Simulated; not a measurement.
# Band gap of SrHfO3 (P4mm) from density functionals to GW, part 2 of 2

Aim: the gap of SrHfO3 (P4mm) at several levels of theory on one structure, with the time that each takes.

Density functionals, hybrids and G0W0, plane waves, PAW. Known limits of the many-body steps: finite bands, screening cutoff and k mesh; no spin-orbit coupling in G0W0.

So far. Step 5 (PBE0 on the 4×4×4 mesh): Over mesh and listed points the gap is 6.086 eV, from k = (0.500, 0.500, 0.500) to k = Γ. The least direct gap found is 6.397 eV, at k = Γ. PBE0 against HSE06: 6.086 − 5.330 = +0.756 eV, with the same mesh, files and cutoff, and both edges at the same k points. Step 6 (G0W0@LDA, 4×4×4 mesh, 562 empty bands, screening to 230 …): Over 12 of 18 irreducible mesh points the G0W0 gap is 5.481 eV, from k = (-0.500, -0.500, -0.500) to k = Γ.

In doubt: masses and optical values from hybrid runs of this build are listed as unsure (steps 7, 8), which bears on the screening that GW takes from such a start.

## 7. G0W0@HSE06, 4×4×4 mesh, 261 empty bands, screening to 138 eV, PAW set soft_1 files

This step: G0W0 on HSE06, plane waves, PAW; PAW set soft_1.

Contents of input.yaml:

```yaml
crystal:
  lattice:
    - [4.138109, 0.0, 0.0]
    - [0.0, 4.138109, 0.0]
    - [0.0, 0.0, 4.146736]
  atoms:
    - { symbol: Sr, position: [0.5, 0.5, 0.514816] }
    - { symbol: Hf, position: [0.0, 0.0, 0.992819] }
    - { symbol: O, position: [0.5, 0.0, 0.975217] }
    - { symbol: O, position: [0.0, 0.5, 0.975217] }
    - { symbol: O, position: [0.0, 0.0, 0.485932] }
kpoints:
  mp_grid: { grid: [4, 4, 4] }
hamiltonian:
  xc: hse06
  pseudopotentials: { kind: paw, paw: { folder: soft_1 } }
scf:
  occupations: { method: fixed }
gw:
  n_empty_bands: 261
  ecut_chi: 138
  qp_bands: [v2, c2]
  qp_kpoints: band_edges
  screening: { model: contour_deformation }
```

Command:

```bash
dft run input.yaml --threads 3 --pin off --max-ram 92160MiB --backend cuda --events-out ev --progress --plain --runs-dir out --devices 1 --max-vram 13GiB
```

Numbers of over 12 decimals in the logs are rounded to 6 here.

The program printed:

```text
GPUs: using 1 of 1 available (devices: 1).
[...]
GPU FFT provider: cuFFT
GPU libraries: cuBLAS 13.8.2, cuFFT 12.4.0, cuSOLVER 12.3.4
Crystal: 5 atoms, lattice volume = 71.008 Å³
Basis set: ecut = 420 eV, 1357 PW (Γ)
Bands: 33, of which v1, the nominal top of the filled ones, is band 27 counted from 1 (26 counted from 0)
Symmetry: 8 space group operations
[...]
k-points: 18 of 64 (time reversal used)
[...]
1    28     14.6806    -9.6568    -4.2679   -14.5300  0.8500    15.2882    15.2859  root
     1    29     15.7890   -10.7493    -4.2332   -15.6873  0.8396    16.4973    16.4938  root
[...]
17    26      9.0999   -25.7030     3.9746   -21.6653  0.7892     9.0368     9.0368  root
    17    27      9.0999   -25.7030     3.9746   -21.6653  0.7892     9.0368     9.0368  root
    17    28     16.9497    -7.2799    -4.1758   -12.1378  0.8561    17.6349    17.6318  root
    17    29     16.9497    -7.2799    -4.1758   -12.1378  0.8561    17.6349    17.6318  root
[key lines of the parts left out:]
Free energy (F): -20980.300247 eV
Fermi energy:    9.099907 eV
```

Run time: 47 s. Hardware: 1 × NVIDIA H100 80GB HBM3 (shared by 6 runs) with 3 threads of AMD EPYC 7R13 (Zen 3), shared host; peak memory 1.6 GiB.

This step gave:

```
bands summed                                    : 288
RPA ε∞ on this mesh (eigenvalues)               : 3.426, 3.426, 3.426
plane waves in the screening matrix             : 251
G0W0 gap over the corrected points              : 5.987 eV
k of the valence top                            : -0.5, -0.5, -0.5
k of the conduction bottom                      : 0, 0, 0
starting gap on the mesh                        : 5.330 eV
Z at the valence top                            : 0.7892
Z at the conduction bottom                      : 0.8520
least direct G0W0 gap over the corrected points : 6.313 eV
```

Over 10 of 18 irreducible mesh points the G0W0 gap is 5.987 eV, from k = (-0.500, -0.500, -0.500) to k = Γ. The HSE06 gap of this run on the mesh is 5.330 eV. The two states that bound the G0W0 gap lie that far apart at the start, so the correction of the gap is 5.987 − 5.330 = +0.657 eV. G0W0@HSE06 against G0W0@LDA with 288 bands (a further run, in the table below): 5.987 − 5.385 = +0.602 eV, with the same mesh, files and cutoffs, and both edges at the same k points.

## 8. G0W0@PBE0, 4×4×4 mesh, 261 empty bands, screening to 138 eV, PAW set soft_1 files

This step: G0W0 on PBE0, plane waves, PAW; PAW set soft_1.

Changes to input.yaml since step 7:

```diff
@@ -14,3 +14,3 @@
 hamiltonian:
-  xc: hse06
+  xc: pbe0
   pseudopotentials: { kind: paw, paw: { folder: soft_1 } }
```

The program printed:

```text
GPUs: using 1 of 1 available (devices: 1).
[...]
GPU FFT provider: cuFFT
GPU libraries: cuBLAS 13.8.2, cuFFT 12.4.0, cuSOLVER 12.3.4
Crystal: 5 atoms, lattice volume = 71.008 Å³
Basis set: ecut = 420 eV, 1357 PW (Γ)
Bands: 33, of which v1, the nominal top of the filled ones, is band 27 counted from 1 (26 counted from 0)
Symmetry: 8 space group operations
[...]
k-points: 18 of 64 (time reversal used)
[...]
1    28     15.0449    -9.6327    -4.1614   -14.1290  0.8579    15.3804    15.3798  root
     1    29     16.1652   -10.7155    -4.1232   -15.2686  0.8483    16.5961    16.5950  root
[...]
17    26      8.7055   -25.7054     3.8417   -22.0687  0.7998     8.9102     8.9106  root
    17    27      8.7055   -25.7054     3.8417   -22.0687  0.7998     8.9102     8.9106  root
    17    28     17.3172    -7.2700    -4.0645   -11.7567  0.8639    17.7404    17.7394  root
    17    29     17.3172    -7.2700    -4.0645   -11.7567  0.8639    17.7404    17.7394  root
[key lines of the parts left out:]
Free energy (F): -20978.087187 eV
Fermi energy:    8.705495 eV
```

It took 51 s on 1 × NVIDIA H100 80GB HBM3 (shared by 6 runs) with 3 threads; peak memory 1.7 GiB.

This step gave:

* bands summed: 288
* RPA ε∞ on this mesh (eigenvalues): 3.261, 3.262, 3.262
* plane waves in the screening matrix: 251
* G0W0 gap over the corrected points: 6.206 eV
* k of the valence top: -0.5, -0.5, -0.5
* k of the conduction bottom: 0, 0, 0
* starting gap on the mesh: 6.086 eV
* Z at the valence top: 0.7998
* Z at the conduction bottom: 0.8598
* least direct G0W0 gap over the corrected points: 6.533 eV

Over 10 of 18 irreducible mesh points the G0W0 gap is 6.206 eV, from k = (-0.500, -0.500, -0.500) to k = Γ. The PBE0 gap of this run on the mesh is 6.086 eV. The two states that bound the G0W0 gap lie that far apart at the start, so the correction of the gap is 6.206 − 6.086 = +0.120 eV. G0W0@PBE0 against G0W0@HSE06 with 288 bands: 6.206 − 5.987 = +0.219 eV, with the same mesh, files and cutoffs, and both edges at the same k points.

## 9. All levels together

Each gap is the least one over the points named; times are wall times on shared hosts, not benchmarks. A G0W0 time includes the run's own self-consistent start. Runs with listed points see these and the mesh alone, so an edge that moves elsewhere is missed. Rows marked * are further runs, not shown as steps, whose inputs differ from the G0W0 step on the same start in the columns given; solver thresholds can differ too. Symmetry makes (0.500, 0.500, 0.500) and (-0.500, -0.500, -0.500) one point.

```
     level   mesh       files, cutoff  bands summed, screening                            points  gap (eV)               valence top  conduction bottom  least direct gap (eV)   time
       LDA  6×6×6  soft_1 PAW, 420 eV                        -                     mesh and path     3.611     (0.500, 0.500, 0.500)                  Γ                  3.837  7.1 s
   LDA+SOC  6×6×6  soft_1 PAW, 420 eV                        -            mesh and listed points     3.549     (0.500, 0.500, 0.500)                  Γ                  3.692   12 s
     HSE06  4×4×4  soft_1 PAW, 420 eV                        -            mesh and listed points     5.330     (0.500, 0.500, 0.500)                  Γ                  5.648   21 s
      PBE0  4×4×4  soft_1 PAW, 420 eV                        -            mesh and listed points     6.086     (0.500, 0.500, 0.500)                  Γ                  6.397   19 s
 G0W0@LDA*  4×4×4  soft_1 PAW, 420 eV               119, 69 eV  12 of 18 irreducible mesh points     5.355  (-0.500, -0.500, -0.500)                  Γ                  5.644   15 s
 G0W0@LDA*  4×4×4  soft_1 PAW, 420 eV              288, 138 eV  12 of 18 irreducible mesh points     5.385  (-0.500, -0.500, -0.500)                  Γ                  5.683   22 s
  G0W0@LDA  4×4×4  soft_1 PAW, 420 eV              589, 230 eV  12 of 18 irreducible mesh points     5.481  (-0.500, -0.500, -0.500)                  Γ                  5.791   38 s
G0W0@HSE06  4×4×4  soft_1 PAW, 420 eV              288, 138 eV  10 of 18 irreducible mesh points     5.987  (-0.500, -0.500, -0.500)                  Γ                  6.313   47 s
 G0W0@PBE0  4×4×4  soft_1 PAW, 420 eV              288, 138 eV  10 of 18 irreducible mesh points     6.206  (-0.500, -0.500, -0.500)                  Γ                  6.533   51 s
```

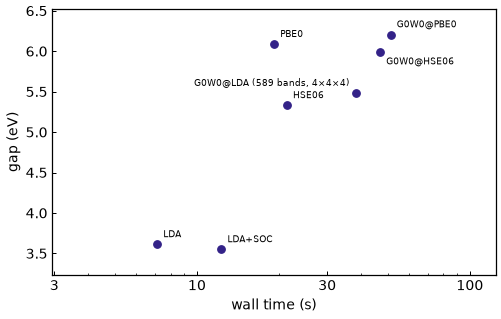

Gap against wall time for the runs shown as steps.

## 10. What came out

| Quantity | Value |
| --- | --- |
| LDA, over mesh and path | 3.611 eV |
| LDA+SOC, over mesh and listed points | 3.549 eV |
| HSE06, over mesh and listed points | 5.330 eV |
| PBE0, over mesh and listed points | 6.086 eV |
| G0W0@LDA (589 bands, 4×4×4), over 12 of 18 irreducible mesh points | 5.481 eV |
| G0W0@HSE06, over 10 of 18 irreducible mesh points | 5.987 eV |
| G0W0@PBE0, over 10 of 18 irreducible mesh points | 6.206 eV |
| known limits | finite bands, screening cutoff and k mesh; no spin-orbit coupling in G0W0 |

What this shows: The rows run from 3.549 eV (LDA+SOC) to 6.206 eV (G0W0@PBE0). They differ in mesh, bands and screening cutoff of G0W0 and the points over which the gap was sought as well as in level, so only pairs that share these are like for like. LDA+SOC against LDA: 3.549 − 3.611 = −0.062 eV, with the same mesh, set of files (read in its fully relativistic form for the spin-orbit run) and cutoff, and both edges at the same k points. The spin-orbit run sees mesh and listed points alone, so its gap is an upper bound: the coupling can move an edge off these points, the more so as this crystal has no centre of inversion, and the change over the zone, its sign included where it is small, is not known. PBE0 against HSE06: 6.086 − 5.330 = +0.756 eV, with the same mesh, files and cutoff, and both edges at the same k points. G0W0@HSE06 against G0W0@LDA with 288 bands: 5.987 − 5.385 = +0.602 eV, with the same mesh, files and cutoffs, and both edges at the same k points. G0W0@PBE0 against G0W0@HSE06 with 288 bands: 6.206 − 5.987 = +0.219 eV, with the same mesh, files and cutoffs, and both edges at the same k points. G0W0@LDA (589 bands, 4×4×4) moves the gap of its own start on the mesh by 5.481 − 3.607 = +1.874 eV, between the same two levels. Both edges that LDA shows over mesh and path lie at k points where levels were corrected. Levels at other points were not corrected, so a lower G0W0 gap elsewhere in the zone is not ruled out. G0W0@HSE06 moves the gap of its own start on the mesh by 5.987 − 5.330 = +0.657 eV, between the same two levels. Both edges that HSE06 shows over mesh and listed points lie at k points where levels were corrected. Levels at other points were not corrected, so a lower G0W0 gap elsewhere in the zone is not ruled out. G0W0@PBE0 moves the gap of its own start on the mesh by 6.206 − 6.086 = +0.120 eV, between the same two levels. Both edges that PBE0 shows over mesh and listed points lie at k points where levels were corrected. Levels at other points were not corrected, so a lower G0W0 gap elsewhere in the zone is not ruled out. What spin-orbit coupling does to the G0W0 levels was not computed, so no sum with the G0W0 gap is formed. For G0W0@LDA: from 119 bands and 69 eV to 589 bands and 230 eV the gap moves by 5.481 − 5.355 = +0.126 eV (rung by rung 5.355, 5.385, 5.481 eV); bands and screening cutoff rise together, so their parts are not told apart. A line in one over the bands through the two highest rungs gives 5.481 + (5.481 − 5.385) × 288 / (589 − 288) = 5.573 eV, and through the pair below 5.385 + (5.385 − 5.355) × 119 / (288 − 119) = 5.406 eV. The two differ by 0.167 eV, not under the 0.030 eV asked, so the law does not hold well over these rungs and the limit is not known. The other G0W0 rows are shown at one basis each (288 bands), so their distance from the limit is not known here. The G0W0 runs are scalar-relativistic. No pair of G0W0 runs that differ in the mesh alone is shown (4×4×4 is a supercell whose nearest images lie 17 Å apart), so the error from the mesh is not known here. G0W0@LDA runs of this series with other atomic data on the same mesh, not shown as steps, give 5.394 eV (hard PAW, 930 eV, 288 bands, screening to 138 eV; the table's row with the same empty bands and screening cutoff has 5.385 eV); where bands and cutoffs differ too, the part of the files is not isolated.

[Paths, hosts, dates, memory and timing lines, banners, echoed tables and standing remarks are left out of the program output.]

[Logs are printed without paths, hosts, clocks, repeated set-up lines and the standing remarks that a program may print on its own settings, such as how far it seeks lower states.]

[Runs of the session that timed out or met a known fault of the program may be left out.]

[Cells called generated may have been cut or substituted from an entry of the Crystallography Open Database or the Materials Project.]

[Hosts, paths, dates, database ids (printed as entryN), source tags and the programs' standing remarks are cut or masked in the printed files.]

[Where an RPA ε∞ is given, it is that of the G0W0 mesh and is not shown converged in it. Names of k-points follow the symmetry that the program found, which can be lower than the space group named. Band edges on a path are those of the sampled points; other points can move an edge, and change direct to indirect where valleys lie close.]

[Hybrid gaps are those of their k-mesh and are not shown converged in it.]
